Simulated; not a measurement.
# YbMg₂Bi₂: zone-centre modes as displacements

YbMg₂Bi₂ (space group P3̄m1, No. 164), a = 4.734 Å and c = 7.431 Å. Drawn are two of the zone-centre modes. The arrows give direction and relative size of each atom's displacement. Modes computed with PBEsol, with spin–orbit coupling by linear response (a plane-wave cutoff of 600 eV and 12 × 12 × 6 k-points), at the computed lattice constants.

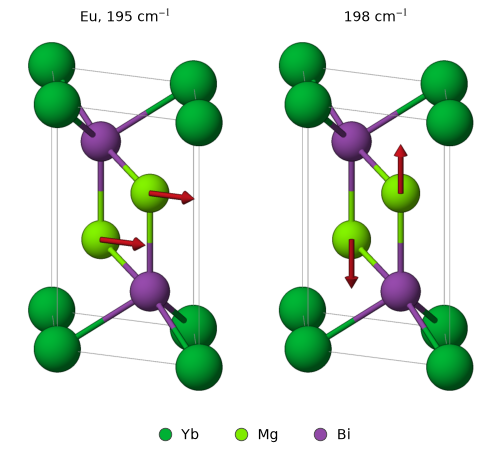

- The Eu mode at 195 cm⁻¹ is twofold, so the motion can also point elsewhere; in it Mg has 89 % of the kinetic energy.
- The mode at 198 cm⁻¹: Mg has 99 % of the kinetic energy.

Cost of the run (DFPT phonons, PBEsol, spin-orbit, YbMg2Bi2, 5 atoms, k-mesh 12×12×6, cutoff 600 eV): 77 min of wall time on 4 threads of AMD EPYC 9R45 (Zen 5), shared host.
